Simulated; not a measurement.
**Run report: MoPd, single-point calculation**

The run: single-point calculation of MoPd (2 atoms in the cell). Method and program: DFT LDA, scalar-relativistic, plane waves, PAW, no spin polarisation.

The structure derives from a Materials Project entry. Figures and captions count atoms from 1; the log counts them from 0 in places.

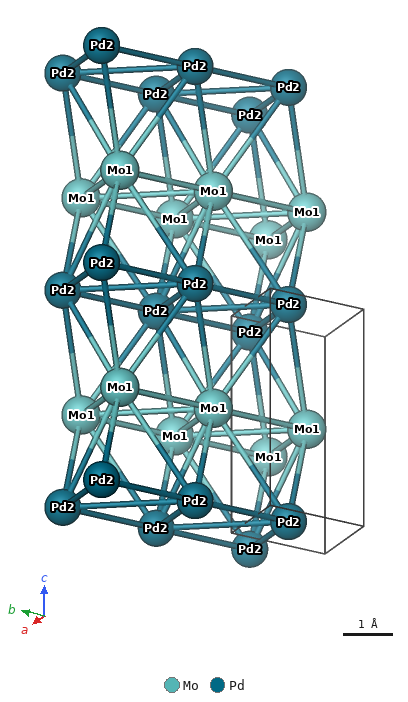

**Figure 1.** The structure as given in the input (ball-and-stick view of the cell of the calculation, repeated 2 × 3 × 2, seen at an oblique angle; atoms are numbered from 1 in the order of the input). Near neighbours in the crystal (not all of them lie inside the picture): Mo has 6 Mo at 2.79 Å and 6 Pd at 2.80 Å; Pd has 6 Mo at 2.80 Å and 6 Pd at 2.79 Å.

### The input
```yaml
crystal:
  lattice:
    - [2.7938960766, 0.0, 0.0]
    - [-1.3969480383, 2.4195849779, 0.0]
    - [0.0, 0.0, 4.566371]
  atoms:
    - { symbol: Mo, position: [0.6666666667, 0.3333333333, 0.5] }
    - { symbol: Pd, position: [0.3333333333, 0.6666666667, 0.0] }
basis:
  ecutwfc: 420
kpoints:
  mp_grid: { grid: [21, 21, 10] }
hamiltonian:
  xc: lda
scf:
  occupations: { method: gaussian, width: 0.15 }
output:
  forces: true
  stress: true
  eigenvalues: true
  write_density: true
  write_potential: true
  elf: true
  volumetric_format: npy
```

Run as:
```bash
dft run input.yaml --threads 1 --pin off --max-ram 1228MiB --backend cpu --events-out ev --progress --plain --runs-dir out
```

### Output
```
Engine: dft, aarch64-unknown-linux-gnu
Pseudopotentials: kind: paw
Pseudopotential: Mo, paw, valence charge 14, recommended cutoff 420 eV (normal), Mo.paw
Pseudopotential: Pd, paw, valence charge 18, recommended cutoff 420 eV (normal), Pd.paw
Functional definition: SPW92
  exchange = slater_x
  correlation = pw_c
Crystal: 2 atoms, lattice volume = 30.869 Å³
Basis set: ecut = 420 eV, 603 PW (Γ)
Bands: 20, of which v1, the nominal top of the filled ones, is band 16 counted from 1 (15 counted from 0)
Symmetry: 12 space group operations
Space group: P-6m2 (ITA 187), of the structure as read, at distance tolerance 3.1e-5 Å
k-points: 288 of 4410 (time reversal used)
Non-local potential: Mo, projectors of the file, l = 0: 3, l = 1: 2, l = 2: 2, l = 3: 1
Non-local potential: Pd, projectors of the file, l = 0: 2, l = 1: 2, l = 2: 2, l = 3: 1
PAW form: soft (Blöchl's): semilocal exchange-correlation on the pseudo side does not see the compensation charge
PAW frozen core: Mo, regenerated for the run's functional, and the local potential with it (the file was generated under x = pbe(κ = 0.804, μ = 0.2195149727645171), c = pbe(β = 0.06672455060314922))
PAW frozen core: Pd, regenerated for the run's functional, and the local potential with it (the file was generated under x = pbe(κ = 0.804, μ = 0.2195149727645171), c = pbe(β = 0.06672455060314922))
PAW one-centre angular grid: Mo, 590 points (default); XC on 64 Gauss nodes
PAW one-centre angular grid: Pd, 590 points (default); XC on 64 Gauss nodes
Initial density: superposition of atomic densities (neutral atoms: chi_scale 0, normalization atom), corrected by the library's trained network
Initial wavefunctions: pseudopotential atomic-orbital guess
Functional: x = slater, c = lda
SCF iter   1: F=—  HF=-11687.363673 eV  |F-HF|=—  |Δ(HF+E_count)|=         —  Δρ=1.16e-2  dr2=2.55e-2  ethr=1.77e-3  ⟨swp⟩=5.0  Hψ=23954  notcnv=0
preconditioner: auto → none  [metal: Δε(μ)=0.009 eV  Ē_g=5.785 eV  σ=0.150 eV  W_gap=0.03  n_scr=8 (ndim 8)  ℏωp=26.7 eV  f_vac=0.000  D(μ)=1.70/eV (n_scr^D=22)  sad-step TF]
SCF iter   2: F=—  HF=-11687.359726 eV  |F-HF|=—  |Δ(HF+E_count)|=   3.95e-3  Δρ=5.53e-3  dr2=6.33e-3  ethr=7.95e-5  ⟨swp⟩=1.8  Hψ=9127  notcnv=0
SCF iter   3: F=—  HF=-11687.358136 eV  |F-HF|=—  |Δ(HF+E_count)|=   1.59e-3  Δρ=1.08e-3  dr2=2.16e-4  ethr=1.98e-5  ⟨swp⟩=2.0  Hψ=7774  notcnv=0
SCF iter   4: F=—  HF=-11687.358115 eV  |F-HF|=—  |Δ(HF+E_count)|=   2.13e-5  Δρ=2.53e-4  dr2=1.44e-5  ethr=6.75e-7  ⟨swp⟩=2.6  Hψ=9991  notcnv=0
SCF iter   5: F=—  HF=-11687.358113 eV  |F-HF|=—  |Δ(HF+E_count)|=   1.29e-6  Δρ=3.65e-5  dr2=2.32e-7  ethr=4.49e-8  ⟨swp⟩=2.3  Hψ=8842  notcnv=0
SCF iter   6: F=-11687.358113 eV  HF=-11687.358113 eV  |F-HF|=8.95e-9  |Δ(HF+E_count)|=   8.93e-9  Δρ=7.83e-6  dr2=1.53e-8  ethr=3.13e-10  ⟨swp⟩=8.1  Hψ=35246  notcnv=0
SCF 1 converged in 6 iterations: F = -11687.358113 eV  dr2 = 1.53e-8
  greatest PAW one-centre occupation: 0.999 electrons in one spin orbital (limit 2), on the Mo atom at site 0 (counted from 0), in its partial waves of l = 0
SCF converged after 6 iterations
Free energy (F): -11687.358113 eV
Harris-Foulkes:  -11687.358113 eV  (|F-HF|=8.95e-9)
Internal energy: -11687.339183 eV  (E = F + TS)
E sigma→0 (E₀):  -11687.348648 eV
Entropy (-TS):   -0.018931 eV (-9.465 meV/atom)
Fermi energy:    20.022434 eV
--- Per-component energies (eV) ---
  E_band       = -212.723958
  E_kinetic    = 952.498980
  E_local      = -2678.635869  (includes V_loc(G=0)·N_el)
  E_nonlocal   = 369.397797
  E_hartree    = 1030.802391
  E_xc         = -349.759461
  E_vxc        = -439.534667  (∫ρ·V_xc dr)
  E_paw        = -6711.252460  (= ΣΔE_a)
  E_vpaw       = -478.048382  (= ΣTr[D̂ρ^β])
  E_aug_tail   = 0.000240  (compensation charges beyond the density's cutoff)
  E_ewald      = -4301.544350
  E_core_change = 1.153550  (= ΣΔE_core)
  E_smearing   = -0.018931  (= −TS)
  E_closure    = -0.000000  (closes the sum)
  Σ components = -11687.358113   (vs F -11687.358113, Δ=0.00e0)
--- Forces (eV/Å), atoms counted from 1 ---
  atom   1  Mo     0.00000000    -0.00000000     0.00000000
  atom   2  Pd     0.00000000     0.00000000     0.00000000
  max |Σ_I F_I| component: 2.31e-17 eV/Å
--- Stress (GPa, compression-positive) ---
      -15.888731      -0.000000       0.000000
        0.000000     -15.888731       0.000000
        0.000000       0.000000     -14.288970
  P = ⅓ Tr σ = -15.3555 GPa (-153.555 kbar)
--- Band table (eV; the first three rows and the last of 288) ---
  k-point 0: bands = ["-64.7240", "-40.9139", "-30.6655", "-30.2695", "-30.2695", "-15.1247", "-14.3653", "-14.3653", "12.5337", "14.4155", "16.8073", "16.8073", "17.5655", "17.8045", "17.8045", "19.4534", "19.4534", "20.7403", "22.2421", "22.2421"]
  k-point 1: bands = ["-64.7240", "-40.9141", "-30.6648", "-30.2695", "-30.2695", "-15.1269", "-14.3653", "-14.3653", "12.6305", "14.4398", "16.7947", "16.7947", "17.5095", "17.7873", "17.7873", "19.4976", "19.4976", "20.4326", "22.2440", "22.2440"]
  k-point 2: bands = ["-64.7240", "-40.9145", "-30.6631", "-30.2695", "-30.2695", "-15.1328", "-14.3654", "-14.3654", "12.9102", "14.5057", "16.7651", "16.7651", "17.3414", "17.7385", "17.7385", "19.6185", "19.6185", "19.7051", "22.2433", "22.2433"]
  k-point 287: bands = ["-64.6906", "-40.7205", "-30.6233", "-30.4602", "-30.4572", "-15.1413", "-15.1407", "-14.9410", "15.5114", "15.6568", "15.9679", "16.1757", "16.6265", "18.6268", "18.9402", "19.4819", "20.2332", "22.1069", "26.2270", "28.7924"]
```

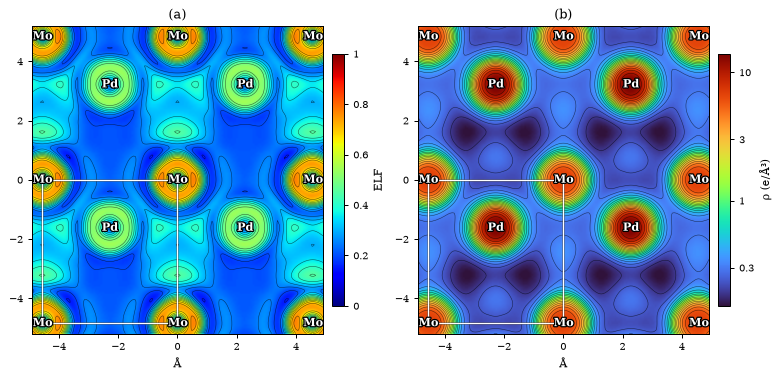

**Figure 2.** (a) ELF; (b) valence electron density on the (110) plane of the conventional cell. The section cuts through Mo and Pd sites. Mo–Pd (2.80 Å): the density is about 0.31 e/Å³ at the midpoint; the ELF is about 0.30 at the midpoint; no localised pair between them. Away from the nuclei the density in this plane falls to 0.15 e/Å³ at its lowest. The strong features right at Mo and Pd lie inside the PAW spheres (semicore, d or f shells) and say nothing about bonding. The fields are those of the smooth PAW valence density.

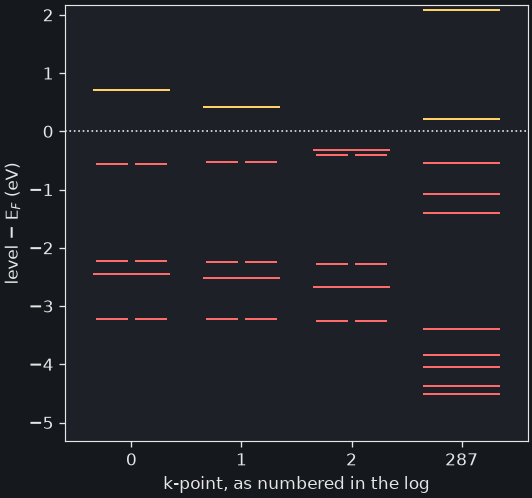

**Figure 3.** Kohn–Sham levels near the Fermi level (dotted) at the few k-points that the log prints; levels within 0.02 eV of each other stand side by side. The system is metallic on the full mesh.

### Key numbers

```tsv
quantity	value
outcome	converged
space group (tolerance 0.01 Å)	P-6m2 (187)
electrons treated	32
free energy	−11687.3581 eV
Fermi energy	20.022 eV
gap on the k-point mesh	none (metallic)
pressure	−15.36 GPa
largest force (length of the vector)	under 0.001 eV/Å
hardware	1 thread of Arm Neoverse N1, 98 GiB of memory available, shared host
wall time	34 s
peak memory	0.43 GiB
```

### Remarks

The cell is under a tension of 15.4 GPa at this level, so it is not at its equilibrium volume.
